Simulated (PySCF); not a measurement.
# Propane, 2-chloro- (C3H7Cl): electronic excitations at several levels of theory, part 2 of 2

PySCF 2.14.0. Atoms count from 0. The steps go on from the part before.

## Step 9: Ultraviolet spectrum: PBE0/def2-TZVPD

What the job is given:

```
{"job": {"kind": "uv", "xc": "PBE0", "basis": "def2-TZVPD"}, "charge": 0, "multiplicity": 1}
C     -1.212678    -0.441015    -0.035227
C     -0.048146     0.511415    -0.199517
C      1.298046    -0.117414     0.087964
Cl    -0.284948     1.933693     0.895161
H     -1.247681    -0.837354     0.991018
H     -1.103794    -1.289141    -0.730604
H     -2.167812     0.059876    -0.245433
H     -0.054394     0.942843    -1.211759
H      1.332253    -0.505427     1.117346
H      1.476322    -0.955188    -0.605171
H      2.110877     0.612212    -0.032875
```

With the program's defaults for keys left out, this is: TDDFT PBE0/def2-TZVPD, vertical, gas phase, core orbitals frozen in the response.

What it wrote:

```text
coarse grid: 9224 points
cycle   1  E = -578.4759480152  dE =  1.382e-01  |g| = 3.398e-01  |ddm| = 2.650e+00
cycle   2  E = -578.4771381915  dE = -1.190e-03  |g| = 3.535e-01  |ddm| = 8.096e-01
cycle   3  E = -578.5066474565  dE = -2.951e-02  |g| = 2.719e-02  |ddm| = 3.425e-01
cycle   4  E = -578.5067243858  dE = -7.693e-05  |g| = 1.929e-02  |ddm| = 5.027e-02
cycle   5  E = -578.5068126278  dE = -8.824e-05  |g| = 3.900e-03  |ddm| = 2.627e-02
cycle   6  E = -578.5068161799  dE = -3.552e-06  |g| = 1.495e-03  |ddm| = 6.353e-03
final grid: 82976 points
cycle   7  E = -578.4999643556  dE = -4.700e-05  |g| = 7.802e-03  |ddm| = 2.355e-01
cycle   8  E = -578.4999549430  dE =  9.413e-06  |g| = 9.774e-03  |ddm| = 1.972e-02
cycle   9  E = -578.4999789938  dE = -2.405e-05  |g| = 1.149e-03  |ddm| = 1.085e-02
cycle  10  E = -578.4999792713  dE = -2.775e-07  |g| = 2.278e-04  |ddm| = 1.417e-03
cycle  11  E = -578.4999792827  dE = -1.133e-08  |g| = 5.285e-05  |ddm| = 3.257e-04
cycle  12  E = -578.4999792833  dE = -5.934e-10  |g| = 1.175e-05  |ddm| = 1.185e-04
converged SCF energy = -578.4999792833

Static polarisability (au): isotropic 54.699, principal 47.579 54.387 62.130

Singlet excitations
state   eV       nm        f      main configurations
  1   7.1401    173.6   0.00041   H->L+1 0.77, H->L 0.17
  2   7.1728    172.9   0.00013   H-1->L+1 0.75, H-1->L 0.20
  3   7.5538    164.1   0.03176   H->L 0.78, H->L+1 0.17
  4   7.5832    163.5   0.04516   H-1->L 0.76, H-1->L+1 0.20
  5   8.2720    149.9   0.02930   H->L+2 0.90
  6   8.2838    149.7   0.00204   H-1->L+2 0.92
  7   8.3927    147.7   0.00211   H->L+3 0.94
  8   8.4579    146.6   0.00215   H-1->L+3 0.93
  9   8.5510    145.0   0.03885   H->L+4 0.91
 10   8.5605    144.8   0.01002   H-1->L+4 0.93

Triplet excitations (Tamm-Dancoff, eV): 6.4259 6.4543 7.4111 7.4733
```

It took 17 s on 1 thread of Arm Neoverse V2, shared host; peak memory 0.81 GiB.

Key values: HOMO -8.31 eV, LUMO 0.27 eV; lowest singlet 7.14 eV.

## Step 10: TDDFT and polarisability: PBE0/6-31+G*

Same as in step 9 but for these lines:

```diff
@@ -1,2 +1,2 @@
-{"job": {"kind": "uv", "xc": "PBE0", "basis": "def2-TZVPD"}, "charge": 0, "multiplicity": 1}
+{"job": {"kind": "uv", "xc": "PBE0", "basis": "6-31+G*"}, "charge": 0, "multiplicity": 1}
 C     -1.212678    -0.441015    -0.035227
```

Level: TDDFT PBE0/6-31+G*, vertical, gas phase, core orbitals frozen in the response.

What it wrote:

```text
coarse grid: 9224 points
cycle   1  E = -578.4326911971  dE =  1.556e-01  |g| = 3.271e-01  |ddm| = 2.769e+00
cycle   2  E = -578.4346294556  dE = -1.938e-03  |g| = 3.316e-01  |ddm| = 8.292e-01
cycle   3  E = -578.4631408426  dE = -2.851e-02  |g| = 2.450e-02  |ddm| = 3.871e-01
cycle   4  E = -578.4632464143  dE = -1.056e-04  |g| = 1.424e-02  |ddm| = 5.649e-02
cycle   5  E = -578.4632954800  dE = -4.907e-05  |g| = 3.343e-03  |ddm| = 2.313e-02
cycle   6  E = -578.4632985550  dE = -3.075e-06  |g| = 5.875e-04  |ddm| = 8.647e-03
final grid: 82976 points
cycle   7  E = -578.4256547409  dE = -1.604e-05  |g| = 7.133e-03  |ddm| = 4.923e-02
cycle   8  E = -578.4256480171  dE =  6.724e-06  |g| = 8.827e-03  |ddm| = 1.948e-02
cycle   9  E = -578.4256685087  dE = -2.049e-05  |g| = 7.901e-04  |ddm| = 1.323e-02
cycle  10  E = -578.4256686737  dE = -1.650e-07  |g| = 1.243e-04  |ddm| = 1.206e-03
cycle  11  E = -578.4256686772  dE = -3.505e-09  |g| = 3.183e-05  |ddm| = 1.697e-04
cycle  12  E = -578.4256686775  dE = -2.547e-10  |g| = 8.606e-06  |ddm| = 9.159e-05
converged SCF energy = -578.4256686775

Static polarisability (au): isotropic 48.057, principal 41.351 46.528 56.292

Singlet excitations
state   eV       nm        f      main configurations
  1   7.2659    170.6   0.00018   H->L+1 0.76, H->L 0.21
  2   7.3146    169.5   0.00002   H-1->L+1 0.76, H-1->L 0.20
  3   7.6937    161.2   0.02523   H->L 0.74, H->L+1 0.17
  4   7.7191    160.6   0.04972   H-1->L 0.76, H-1->L+1 0.18
  5   8.4362    147.0   0.00381   H-1->L+3 0.49, H->L+2 0.46
  6   8.4448    146.8   0.02717   H->L+3 0.88
  7   8.4718    146.3   0.00015   H->L+2 0.52, H-1->L+3 0.44
  8   8.5081    145.7   0.00383   H-1->L+2 0.93
  9   8.5949    144.3   0.05378   H->L+4 0.94
 10   8.6062    144.1   0.02143   H-1->L+4 0.95

Triplet excitations (Tamm-Dancoff, eV): 6.5595 6.5828 7.5550 7.6051
```

Run time: 5.1 s. Hardware: 1 thread of Arm Neoverse V2, shared host; peak memory 0.48 GiB.

In short: HOMO -8.31 eV, LUMO 0.40 eV; lowest singlet 7.27 eV.

## Step 11: Comparing the runs: electronic excitations

Excitations and ground-state properties, with basis size and wall time:

```
              run  lowest singlet (eV)  brightest (eV)      f  gap (eV)  α (Å³)  μ (D)  functions   time
wB97X-D/def2-SVPD                 7.38            9.29  0.082     12.55    7.88   2.33        143   27 s
LC-wPBE/def2-SVPD                 7.54            9.74  0.106     13.60    7.69   2.32        143   37 s
      PBE0/6-31G*                 7.51           10.31  0.255      9.31    6.26   2.29         74  4.1 s
    PBE0/def2-SVP                 7.64            9.88  0.042      9.40    6.35   2.04         95  5.2 s
   PBE0/def2-TZVP                 7.37            9.34  0.042      9.12    7.43   2.16        172   12 s
 PBE0/aug-cc-pVDZ                 7.18            8.15  0.034      8.19    8.05   2.26        159   11 s
  PBE0/def2-TZVPD                 7.14            7.58  0.045      8.57    8.11   2.22        220   17 s
     PBE0/6-31+G*                 7.27            8.59  0.054      8.71    7.12   2.34         90  5.1 s
```

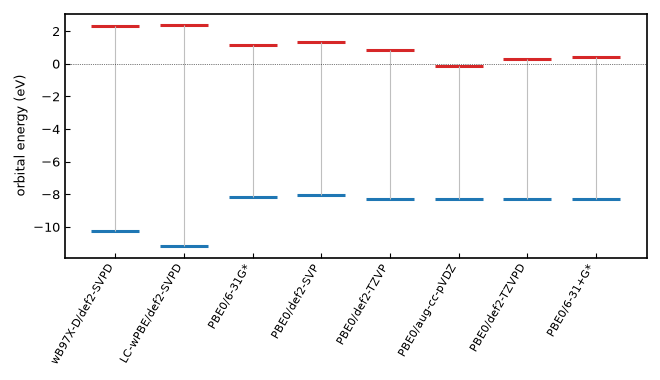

HOMO (blue) and LUMO (red) run by run.

Measured dipole: 2.17 D (gas; NIST CCCBDB Release 22 (SRD 101), experimental dipoles).

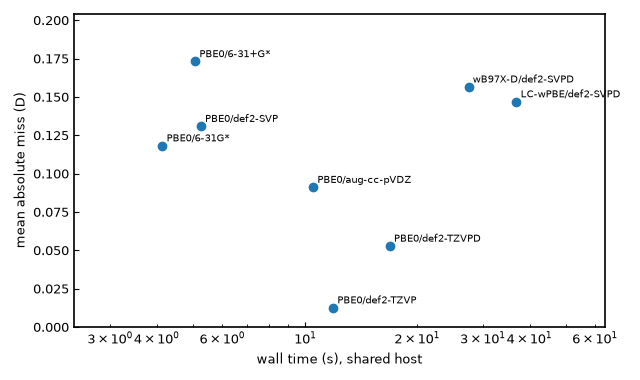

Cost against miss for the measured dipole.

## Step 12: What came out

The summary covers parts 1 to 2.

| quantity | value |
| --- | --- |
| point group | Cs |
| rotational constants (main isotopes) | 8.07, 4.57, 3.21 GHz |
| lowest singlet (wB97X-D/def2-SVPD) | 7.38 eV (168 nm), f = 0.000 |
| brightest single state of those computed | state 5, 9.29 eV, f = 0.082 |
| lowest triplet | 6.74 eV |
| vertical ionisation energy (ΔSCF) | 10.90 eV |
| range of the lowest singlet | 7.14 to 7.64 eV |

In words: Single values in the summary come from the first run of each kind that ended normally (wB97X-D/def2-SVPD), which need not be the best level. The start was shaken at random, so part of the energy gained undoes that. The optimisation took 7 steps and gained 0.573 eV; among the close pairs (by a distance rule), C2–H8 changed most, from 1.181 to 1.101 Å. The lowest singlet, at 7.38 eV, is HOMO→LUMO+1 0.69, HOMO→LUMO 0.22 and is dark; of the 10 states computed, the strongest absorption comes from state 5 at 9.29 eV. The lowest triplet lies 0.64 eV below the lowest singlet (triplets in Tamm-Dancoff, singlets in full TDDFT). ΔSCF puts the ionisation energy at 10.90 eV, 0.65 eV above −ε(HOMO). The dipole moment, 2.33 D, compares with 2.17 D measured. The lowest singlet runs from 7.14 eV (PBE0/def2-TZVPD) to 7.64 eV (PBE0/def2-SVP), while the orbital gap spans 8.19 to 13.60 eV. The lowest state need not be the same one in every run. The runs solved for a few states only, so the brightest column depends on that window. For the measured dipole, PBE0/def2-TZVP misses least (0.01 D, 12 s) and PBE0/6-31+G* most (0.17 D, 5.1 s); the quickest, PBE0/6-31G*, misses by 0.12 D in 4.1 s. One molecule ranks no method: errors cancel, and vibration and temperature are missing from all runs.
